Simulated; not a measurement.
# Zr_La in LaOF (P4/nmm): charge-transition levels and formation energies, part 2 of 2

Aim: at which Fermi levels does Zr_La in LaOF (P4/nmm) change its charge? The model is a cell of 24 host atoms with 1 La taken out and 1 Zr put in.

Place-levels on r2SCAN runs: charge-transition levels and formation energies with image-charge correction and potential alignment at the atomic sites.

So far. Step 6 (place-levels, r2SCAN, cutoff 380): Under r2SCAN the gap is 5.06 eV, (+1/0) 4.27 eV; the stage before (r2SCAN) gave a gap of 5.04 eV and levels within 0.01 eV of these. Step 7 (Placing the levels, r2SCAN, cutoff 460): Under r2SCAN the gap is 5.06 eV, (+1/0) 4.27 eV; the stage before (r2SCAN) gave a gap of 5.06 eV and levels within 0.00 eV of these.

## 8. place-levels, r2SCAN, cutoff 600

The input, qp1.s3/input.yaml:

```yaml
crystal:
  checkpoint: "../qp1.relax.run"
  host: checkpoint
total_charge: 1
basis:
  ecutwfc: 600
  xc_grid: 2
hamiltonian:
  xc: r2scan
kpoints:
  mp_grid: { grid: [2, 2, 2], shift: [0.5, 0.5, 0.5] }
scf:
  occupations: { method: fermi_dirac, width: 0.01 }
  max_iter: 100
output:
  forces: true
  eigenvalues: true
  charged_corrections:
    epsilon: [3.78, 3.78, 3.33]
    static_epsilon: [17.99, 17.99, 12.96]
    defect_position: [0.357853, 0.607853, 0.25]
checkpoint:
  write: "../qp1.s3.run"
  compress: false
  write_wavefunctions: false
  write_every: 100000
```

Elapsed: 29 s, on 4 threads of Arm Neoverse V1, shared host; peak memory 2 GiB.

The input, levels.s3.yaml:

```yaml
host:
  run: host.s3.run
  levels_from: { run: edges.s3.run }
states: [q0_M1.s3.run, qp1.s3.run]
geometry_from:
  q0_M1.s3.run: q0_M1.relax.run
  qp1.s3.run: qp1.relax.run
  host.s3.run: host.relax.run
```

Run with:

```
$ dft place-levels levels.s3.yaml -- --threads 4 --pin off --max-ram 13189MiB
```

Numbers of over 12 decimals in the logs are rounded to 6 here.

The log of the run:

```text
(+1/0) 4.267 eV above the valence edge, 0.787 eV under the conduction edge
[...]
[... the lines on each state left out ...]
```

Run time: 0.14 s. Hardware: 4 threads.

Under r2SCAN the gap is 5.05 eV, (+1/0) 4.27 eV; the stage before (r2SCAN) gave a gap of 5.06 eV and levels within 0.00 eV of these.

## 9. place-levels, r2SCAN, cutoff 700

qp1.s4/input.yaml, as its differences from qp1.s3/input.yaml of step 8:

```diff
@@ -5,3 +5,3 @@
 basis:
-  ecutwfc: 600
+  ecutwfc: 700
   xc_grid: 2
@@ -22,3 +22,3 @@
 checkpoint:
-  write: "../qp1.s3.run"
+  write: "../qp1.s4.run"
   compress: false
```

Wall time 35 s (4 threads); peak memory 2.4 GiB; 2.2 min of CPU time.

The input, levels.s4.yaml:

```yaml
host:
  run: host.s4.run
  levels_from: { run: edges.s4.run }
states: [q0_M1.s4.run, qp1.s4.run]
geometry_from:
  q0_M1.s4.run: q0_M1.relax.run
  qp1.s4.run: qp1.relax.run
  host.s4.run: host.relax.run
```

Run with:

```
$ dft place-levels levels.s4.yaml -- --threads 4 --pin off --max-ram 13189MiB
```

The log of the run:

```text
(+1/0) 4.267 eV above the valence edge, 0.787 eV under the conduction edge
[...]
[... the lines on each state left out ...]
```

It took 0.15 s on 4 threads.

Under r2SCAN the gap is 5.05 eV, (+1/0) 4.27 eV; the stage before (r2SCAN) gave a gap of 5.05 eV and levels within 0.00 eV of these.

## 10. place-levels, r2SCAN, cutoff 800

qp1.s5/input.yaml, as its differences from qp1.s4/input.yaml of step 9:

```diff
@@ -5,3 +5,3 @@
 basis:
-  ecutwfc: 700
+  ecutwfc: 800
   xc_grid: 2
@@ -22,3 +22,3 @@
 checkpoint:
-  write: "../qp1.s4.run"
+  write: "../qp1.s5.run"
   compress: false
```

Run time: 42 s. Hardware: 4 threads; peak memory 2.9 GiB; 2.8 min of CPU time.

The input, levels.s5.yaml:

```yaml
host:
  run: host.s5.run
  levels_from: { run: edges.s5.run }
states: [q0_M1.s5.run, qp1.s5.run]
geometry_from:
  q0_M1.s5.run: q0_M1.relax.run
  qp1.s5.run: qp1.relax.run
  host.s5.run: host.relax.run
```

Run with:

```
$ dft place-levels levels.s5.yaml -- --threads 4 --pin off --max-ram 13189MiB
```

The log of the run:

```text
(+1/0) 4.268 eV above the valence edge, 0.786 eV under the conduction edge
[...]
[... the lines on each state left out ...]
```

Elapsed: 0.15 s, on 4 threads.

Under r2SCAN the gap is 5.05 eV, (+1/0) 4.27 eV; the stage before (r2SCAN) gave a gap of 5.05 eV and levels within 0.00 eV of these.

## 11. Side by side

Levels between neighbouring charges, in eV above each run's own valence top:

|  | gap (eV) | (+1/0) | CPU time a state at this stage (restarts are quicker than cold starts) |
| --- | --- | --- | --- |
| r2SCAN, 2×2×2 shifted mesh | 5.05 | 4.27 | 2.7 min |
| cutoff 300 eV | 5.04 | 4.27 | 93 s |
| cutoff 380 eV | 5.06 | 4.27 | 2.1 min |
| cutoff 460 eV | 5.06 | 4.27 | 2.7 min |
| cutoff 600 eV | 5.05 | 4.27 | 4.3 min |
| cutoff 700 eV | 5.05 | 4.27 | 5.2 min |
| cutoff 800 eV | 5.05 | 4.27 | 6.1 min |

Cost of the single points in the series (mean over the states), on Arm Neoverse V1, shared host:

| setting | threads | wall time | peak memory (GiB) | SCF cycles | plane waves |
| --- | --- | --- | --- | --- | --- |
| cutoff 300 eV | 4 | 24 s | 1.1 | 13 | 4605 |
| cutoff 380 eV | 4 | 33 s | 1.4 | 13 | 6487 |
| cutoff 460 eV | 4 | 42 s | 1.7 | 12 | 8673 |
| cutoff 600 eV | 4 | 66 s | 2.4 | 13 | 12947 |
| cutoff 700 eV | 4 | 80 s | 2.8 | 14 | 16353 |
| cutoff 800 eV | 4 | 94 s | 3.4 | 13 | 19883 |

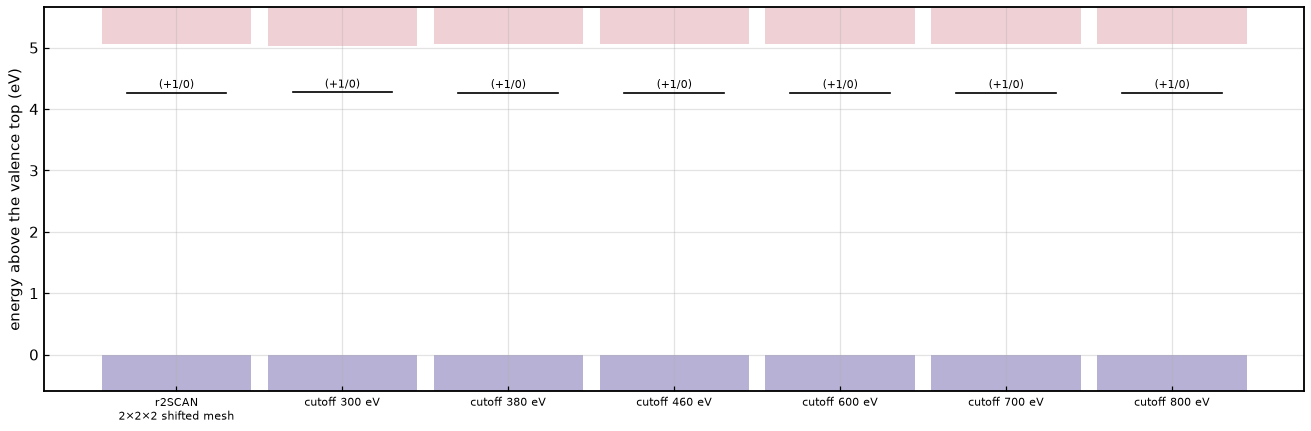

Levels between stable charges at each rung, each against its own band edges (shaded).

## 12. Outcome

```yaml
gap_of_the_host: 5.05 eV (r2SCAN)
level_plus_1_over_0: 4.27 eV above the valence top
lowest_of_the_charges_placed_just_above_the_valence_top_0p02_ev: +1
lowest_of_the_charges_placed_just_below_the_conduction_bottom_0p02_ev: 0
lowest_formation_energy_at_mid_gap_of_the_charges_run_elemental_references: 0.85 eV
```

In words: Of the charges placed (0 and +1), the lowest changes at 4.27 eV (+1/0) above the valence top, in a gap of 5.05 eV. Charges above +1 and below 0 were not placed, so these runs say nothing of levels that involve them. States placed: +1 at 0 μB; 0 at 1 μB. Other spin states or structures, where not listed, weren't placed. Against the last setting (cutoff 800 eV) the levels differ by up to 0.01 eV at cutoff 300 eV, 0.00 eV at cutoff 380 eV, 0.00 eV at cutoff 460 eV, 0.00 eV at cutoff 600 eV, 0.00 eV at cutoff 700 eV; coarse members of the series are not the defect's levels. Zr is taken at its element; compounds, which aren't counted here, bound the chemical potentials and would shift these formation energies. Going from one point at (¼, ¼, ¼) to a 2×2×2 shifted mesh moves the levels that carry no band-filling term by up to 0.12 eV and formation energies against the elements by up to 0.24 eV. The program doubts the alignment of potentials for at least one state, a sign that the cell is small. Keep in mind: the images are only 8.2 Å apart; r2SCAN makes the gap too small and tends to spread out bound carriers; where a gas molecule sets a chemical potential or the host's formation energy, its binding is uncorrected; spin–orbit coupling, which can matter with heavy atoms, is left out; force components of up to 0.31 eV/Å remain in a run at the final settings.

[Logs are printed without paths, hosts, clocks, repeated set-up lines and the standing remarks that a program may print on its own settings, such as how far it seeks lower states.]

[Hosts, paths, dates, database ids (printed as entryN), source tags and the programs' standing remarks are cut or masked in the printed files.]

[Where a table of states has a column of steps, it counts the stored structures, which are thinned; the runs took as many ionic steps or more.]

[A defect's name tells the site on which it was built; relaxed atoms can leave that site.]

[For some hosts the program warned that the k-mesh of the response run may be too coarse for force constants and the static dielectric constant; such warnings are not shown here.]
